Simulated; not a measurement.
# YAu$_{2}$: single-point calculation

System: YAu$_{2}$ (slab, 6 atoms in the cell).
Method: DFT PBE, scalar-relativistic, plane waves, PAW, no spin polarisation.

The structure derives from a Materials Project entry. It belongs to a series of runs on one base structure; here: the slab alone at its places under the adsorbate. Figures and captions count atoms from 1; the log counts them from 0 in places.

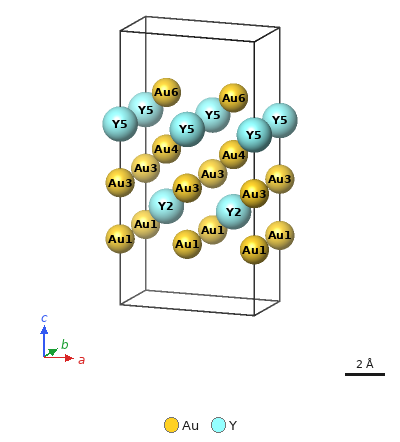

Fig. 1: The structure (spheres-only view of the 2 × 1 repeat of the cell, with the vacuum cut short, seen slightly off an axis; atoms are numbered from 1 in the order of the input).

### Input file
```yaml
crystal:
  lattice:
    - [3.72281635, 0.0, 0.0]
    - [0.0, 3.72281635, 0.0]
    - [0.0, 0.0, 26.8785787236]
  atoms:
    - { symbol: Au, position: [0.0, 0.0, 0.3162369591] }
    - { symbol: "Y", position: [0.5, 0.5, 0.3717264797] }
    - { symbol: Au, position: [0.0, 0.0, 0.4272160098] }
    - { symbol: Au, position: [0.5, 0.5, 0.4846867062] }
    - { symbol: "Y", position: [0.0, 0.0, 0.5432089441] }
    - { symbol: Au, position: [0.5, 0.5, 0.5967583356] }
basis:
  ecutwfc: 420.0
  fft_grid_basis: typed
kpoints:
  mp_grid: { grid: [7, 7, 1] }
hamiltonian:
  xc: pbe
  pseudopotentials: { kind: paw }
scf:
  occupations: { method: gaussian, width: 0.1 }
output:
  forces: true
  eigenvalues: true
  write_density: true
  volumetric_format: npy
efield:
  axis: 3
  dipole_correction: true
  ramp_width: 0.04
```

Machine: 2 threads of Arm Neoverse N1, 98 GiB of memory available, shared host.

Launch command:
```bash
dft run input.yaml --threads 2 --pin off --max-ram 4423MiB --backend cpu --events-out ev --progress --plain --runs-dir out
```

### Log
```
Engine: dft, aarch64-unknown-linux-gnu
Pseudopotentials: kind: paw
Pseudopotential: Au, paw, valence charge 19, recommended cutoff 420 eV (normal), Au.paw
Pseudopotential: Y, paw, valence charge 11, recommended cutoff 420 eV (normal), Y.paw
Functional definition: PBE
  parameter kappa = 0.804
  parameter beta = 0.06672455060314922
  exchange = pbe_x(kappa = kappa, mu = beta*pi^2/3)
  correlation = pbe_c(beta = beta)
Crystal: 6 atoms, lattice volume = 372.520 Å³
Basis set: ecut = 420 eV, 7257 PW (Γ), exchange–correlation on 50×50×360 points (8 copies of the dense FFT grid, shifted against one another)
Bands: 59, of which v1, the nominal top of the filled ones, is band 49 counted from 1 (48 counted from 0)
Symmetry: 8 space group operations
Space group: P4mm (ITA 99), of the structure as read, at distance tolerance 7.2e-5 Å
k-points: 10 of 49
Non-local potential: Au, projectors of the file, l = 0: 3, l = 1: 2, l = 2: 2, l = 3: 1
Non-local potential: Y, projectors of the file, l = 0: 3, l = 1: 2, l = 2: 2, l = 3: 1
PAW form: soft (Blöchl's): semilocal exchange-correlation on the pseudo side does not see the compensation charge
PAW one-centre angular grid: Au, 590 points (default); XC on 64 Gauss nodes
PAW one-centre angular grid: Y, 590 points (default); XC on 64 Gauss nodes
Initial density: superposition of atomic densities (neutral atoms: chi_scale 0, normalization atom), corrected by the library's trained network
Initial wavefunctions: pseudopotential atomic-orbital guess
Functional: x = pbe(κ = 0.804, μ = 0.2195149727645171), c = pbe(β = 0.06672455060314922)
SCF iter   1: F=—  HF=-60297.962816 eV  |F-HF|=—  |Δ(HF+E_count)|=         —  Δρ=2.21e-3  dr2=1.16e-1  ethr=1.77e-3  p=-0.000 e·Å  D=-3.18e-5 V/Å  ΔV_dip=0.00 eV  dr2_dipole=6.37e-4  V_vac-E_F(+/−)=4.66/4.65 eV  ⟨swp⟩=8.0  Hψ=2457  notcnv=0
efield: sawtooth ramp at fractional position 0.9365 (placed from the atoms, in the widest stretch of the axis that holds none; the zero of the levels goes with the place), width 0.0400; the density the first Hamiltonian is built on has a dipole p = -0.000 e·Å; the dipole correction subtracts the counter field D = -3.18e-5 V/Å, which shifts the + side's vacuum level by +0.00 eV against the − side's; the planar-averaged density in the ramp window peaks in size at 7.7e-6 e/Å³
preconditioner: auto → LDOS  [insulator: Δε(μ)=0.189 eV  Ē_g=9.964 eV  σ=0.100 eV  W_gap=0.69  n_scr=62 (ndim 8)  ℏωp=15.1 eV  f_vac=0.599  D(μ)=3.17/eV (n_scr^D=10)  ε∞_Penn≈3.3  β→1.0]
SCF iter   2: F=—  HF=-60297.950760 eV  |F-HF|=—  |Δ(HF+E_count)|=   1.21e-2  Δρ=1.34e-3  dr2=1.08e-2  ethr=1.18e-4  p=-0.001 e·Å  D=-4.00e-4 V/Å  ΔV_dip=0.01 eV  dr2_dipole=4.93e-5  V_vac-E_F(+/−)=4.75/4.74 eV  ⟨swp⟩=2.1  Hψ=970  notcnv=0  defer=10
SCF iter   3: F=—  HF=-60297.950673 eV  |F-HF|=—  |Δ(HF+E_count)|=   8.73e-5  Δρ=7.83e-4  dr2=6.17e-3  ethr=1.10e-5  p=-0.001 e·Å  D=-5.43e-4 V/Å  ΔV_dip=0.01 eV  dr2_dipole=1.78e-5  V_vac-E_F(+/−)=4.76/4.75 eV  ⟨swp⟩=2.6  Hψ=1081  notcnv=0  defer=10
SCF iter   4: F=—  HF=-60297.949473 eV  |F-HF|=—  |Δ(HF+E_count)|=   1.20e-3  Δρ=2.97e-4  dr2=1.07e-3  ethr=6.29e-6  p=-0.001 e·Å  D=-6.08e-4 V/Å  ΔV_dip=0.02 eV  dr2_dipole=3.47e-6  V_vac-E_F(+/−)=4.76/4.74 eV  ⟨swp⟩=2.0  Hψ=809  notcnv=0  defer=10
SCF iter   5: F=—  HF=-60297.949261 eV  |F-HF|=—  |Δ(HF+E_count)|=   2.12e-4  Δρ=1.03e-4  dr2=9.84e-5  ethr=1.09e-6  p=-0.001 e·Å  D=-6.16e-4 V/Å  ΔV_dip=0.02 eV  dr2_dipole=7.97e-7  V_vac-E_F(+/−)=4.76/4.74 eV  ⟨swp⟩=2.1  Hψ=823  notcnv=0  defer=10
SCF iter   6: F=—  HF=-60297.948695 eV  |F-HF|=—  |Δ(HF+E_count)|=   5.66e-4  Δρ=1.82e-5  dr2=2.28e-6  ethr=1.00e-7  p=-0.001 e·Å  D=-6.39e-4 V/Å  ΔV_dip=0.02 eV  dr2_dipole=4.75e-11  V_vac-E_F(+/−)=4.76/4.74 eV  ⟨swp⟩=2.1  Hψ=862  notcnv=0  defer=10
SCF iter   7: F=—  HF=-60297.948696 eV  |F-HF|=—  |Δ(HF+E_count)|=   5.23e-7  Δρ=7.14e-6  dr2=2.76e-7  ethr=2.32e-9  p=-0.001 e·Å  D=-6.50e-4 V/Å  ΔV_dip=0.02 eV  dr2_dipole=7.30e-11  V_vac-E_F(+/−)=4.75/4.74 eV  ⟨swp⟩=2.5  Hψ=1077  notcnv=0  defer=8
SCF iter   8: F=-60297.948696 eV  HF=-60297.948696 eV  |F-HF|=4.22e-8  |Δ(HF+E_count)|=   5.63e-8  Δρ=2.26e-6  dr2=2.50e-8  ethr=1.02e-10  p=-0.001 e·Å  D=-6.54e-4 V/Å  ΔV_dip=0.02 eV  dr2_dipole=6.91e-10  V_vac-E_F(+/−)=4.75/4.74 eV  ⟨swp⟩=12.9  Hψ=2702  notcnv=0
SCF 1 converged in 8 iterations: F = -60297.948696 eV  dr2 = 2.50e-8
  greatest PAW one-centre occupation: 1.000 electrons in one spin orbital (limit 2), on the Au atom at site 3 (counted from 0), in its partial waves of l = 0
```

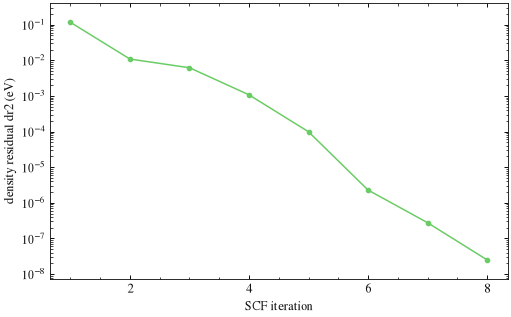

Fig. 2: Convergence of the self-consistent field: density residual dr2 against the SCF iteration. The residual falls at every step.

```
SCF converged after 8 iterations
Free energy (F): -60297.948696 eV
Harris-Foulkes:  -60297.948696 eV  (|F-HF|=4.22e-8)
Internal energy: -60297.930206 eV  (E = F + TS)
E sigma→0 (E₀):  -60297.939451 eV
Entropy (-TS):   -0.018490 eV (-3.082 meV/atom)
Fermi energy:    2.470232 eV
Dipole field:    D = -0.000680 V/Å  (p = -0.001399 e·Å, saw-weighted, corrected)
Work function:   Φ+ = 4.7540 eV   Φ− = 4.7357 eV
Levels:          The Fermi level and band energies are counted from a zero that moves with the ramp; work functions are not
--- Per-component energies (eV) ---
  E_band       = -2632.501269
  E_kinetic    = 3031.612640
  E_local      = -131317.839929  (includes V_loc(G=0)·N_el)
  E_nonlocal   = 387.990166
  E_hartree    = 64160.021818
  E_xc         = -1260.619111
  E_vxc        = -1501.023228  (∫ρ·V_xc dr)
  E_paw        = -44475.676954  (= ΣΔE_a)
  E_vpaw       = -1553.250025  (= ΣTr[D̂ρ^β])
  E_aug_tail   = 0.005632  (compensation charges beyond the density's cutoff)
  E_efield     = 0.000000  (sawtooth field / dipole correction)
  E_vefield    = 0.000012  (∫n·V_field dr)
  E_ewald      = 49176.575532
  E_smearing   = -0.018490  (= −TS)
  E_closure    = -0.000000  (closes the sum)
  Σ components = -60297.948696   (vs F -60297.948696, Δ=0.00e0)
--- Forces (eV/Å), atoms counted from 1 ---
  atom   1  Au    -0.00000000     0.00000000    -0.07265099
  atom   2  Y      0.00000000     0.00000000    -0.36711477
  atom   3  Au     0.00000000     0.00000000     0.34802636
  atom   4  Au     0.00000000     0.00000000    -0.02253152
  atom   5  Y      0.00000000     0.00000000    -0.01625490
  atom   6  Au     0.00000000     0.00000000     0.13051060
  max |Σ_I F_I| component: 1.52e-5 eV/Å
--- Band table (eV; the first three rows and the last of 10) ---
  k-point 0: bands = ["-103.5188", "-103.4686", "-103.1041", "-103.0418", "-54.9522", "-54.9422", "-54.9422", "-54.9125", "-54.8729", "-54.8729", "-54.5635", "-54.5635", "-54.4987", "-54.4987", "-54.4726", "-54.4205", "-40.6236", "-40.5983", "-20.6507", "-20.6300", "-20.5356", "-20.5356", "-20.5164", "-20.5164", "-5.2678", "-3.6493", "-3.3900", "-3.2001", "-2.8267", "-2.5440", "-2.5007", "-2.3584", "-2.3584", "-2.3326", "-2.2867", "-1.9823", "-1.8471", "-1.8471", "-1.7582", "-1.6174", "-1.5002", "-1.3435", "-1.3435", "-1.2448", "-1.2448", "-1.1236", "-0.3925", "0.9662", "1.9806", "3.4960", "3.5199", "4.2219", "4.2219", "5.1181", "5.1181", "5.3992", "6.0993", "6.4254", "6.4274"]
  k-point 1: bands = ["-103.5188", "-103.4686", "-103.1041", "-103.0418", "-54.9524", "-54.9442", "-54.9412", "-54.9108", "-54.8738", "-54.8737", "-54.5643", "-54.5634", "-54.4994", "-54.4986", "-54.4726", "-54.4204", "-40.6209", "-40.5956", "-20.6439", "-20.6238", "-20.5803", "-20.5614", "-20.5325", "-20.5133", "-5.0021", "-3.5104", "-3.2881", "-3.1238", "-2.8922", "-2.6210", "-2.5014", "-2.4572", "-2.4152", "-2.2664", "-2.1068", "-1.9225", "-1.8688", "-1.8193", "-1.6571", "-1.6122", "-1.5162", "-1.3963", "-1.3718", "-1.1994", "-1.1810", "-1.1236", "-0.3813", "1.0828", "2.2424", "3.4172", "3.5697", "3.8625", "4.5347", "4.8064", "5.2372", "5.3769", "5.7229", "6.1625", "6.3737"]
  k-point 2: bands = ["-103.5187", "-103.4686", "-103.1041", "-103.0417", "-54.9530", "-54.9482", "-54.9388", "-54.9076", "-54.8759", "-54.8755", "-54.5660", "-54.5633", "-54.5011", "-54.4985", "-54.4724", "-54.4203", "-40.6147", "-40.5894", "-20.6794", "-20.6614", "-20.6283", "-20.6094", "-20.5254", "-20.5063", "-4.3097", "-3.4281", "-3.1184", "-3.0707", "-2.7970", "-2.7936", "-2.7416", "-2.4128", "-2.3401", "-2.1902", "-1.9689", "-1.7332", "-1.6458", "-1.6271", "-1.5726", "-1.4847", "-1.4762", "-1.4544", "-1.4022", "-1.1253", "-1.0671", "-1.0344", "-0.2804", "1.1011", "2.6579", "2.8404", "3.3263", "3.6581", "4.3630", "4.6128", "4.8092", "5.2852", "5.5953", "5.9880", "6.3610"]
  k-point 9: bands = ["-103.5187", "-103.4686", "-103.1041", "-103.0417", "-54.9502", "-54.9481", "-54.9465", "-54.9144", "-54.8745", "-54.8739", "-54.5670", "-54.5670", "-54.5021", "-54.5021", "-54.4720", "-54.4199", "-40.5977", "-40.5723", "-20.7253", "-20.7236", "-20.7073", "-20.7055", "-20.6014", "-20.5836", "-3.5041", "-3.4307", "-2.8971", "-2.7979", "-2.5387", "-2.3530", "-2.2440", "-2.2163", "-2.0233", "-1.9643", "-1.6803", "-1.6661", "-1.5782", "-1.5377", "-1.4485", "-1.2767", "-1.1056", "-1.0882", "-1.0393", "-1.0078", "-0.5518", "-0.5026", "0.6449", "1.4237", "2.0419", "2.7839", "2.8946", "3.2725", "3.5175", "3.6383", "4.9656", "5.1106", "5.4034", "5.4127", "6.7286"]
```

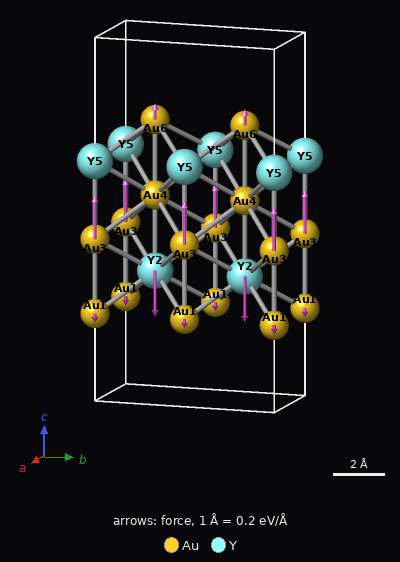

Fig. 3: Forces on the atoms as pink arrows (ball-and-stick view of the 1 × 2 repeat of the cell, with the vacuum cut short, seen slightly off an axis; atoms are numbered from 1 in the order of the input); the smallest are left out. The largest act on Y2 (0.37 eV/Å); Au3 (0.35 eV/Å); Au6 (0.13 eV/Å). The geometry is not a stationary point of this energy.

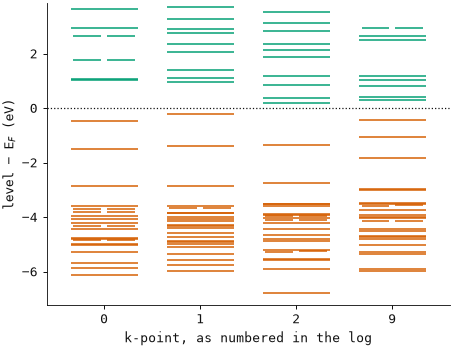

Fig. 4: Kohn–Sham levels near the Fermi level (dotted) at the few k-points that the log prints; levels within 0.02 eV of each other stand side by side. The system is metallic on the full mesh.

### Results in brief

- outcome: converged
- electrons treated: 98
- free energy: −60297.9487 eV
- work function, top face: 4.75 eV
- work function, bottom face: 4.74 eV
- Fermi energy: 2.470 eV
- gap on the k-point mesh: none (metallic)
- work function (upper face): 4.75 eV
- largest force (length of the vector): 0.367 eV/Å
- wall time: 17 s (CPU time 32 s)
- peak memory: 0.61 GiB

Spin–orbit coupling is left out, which matters for Au.
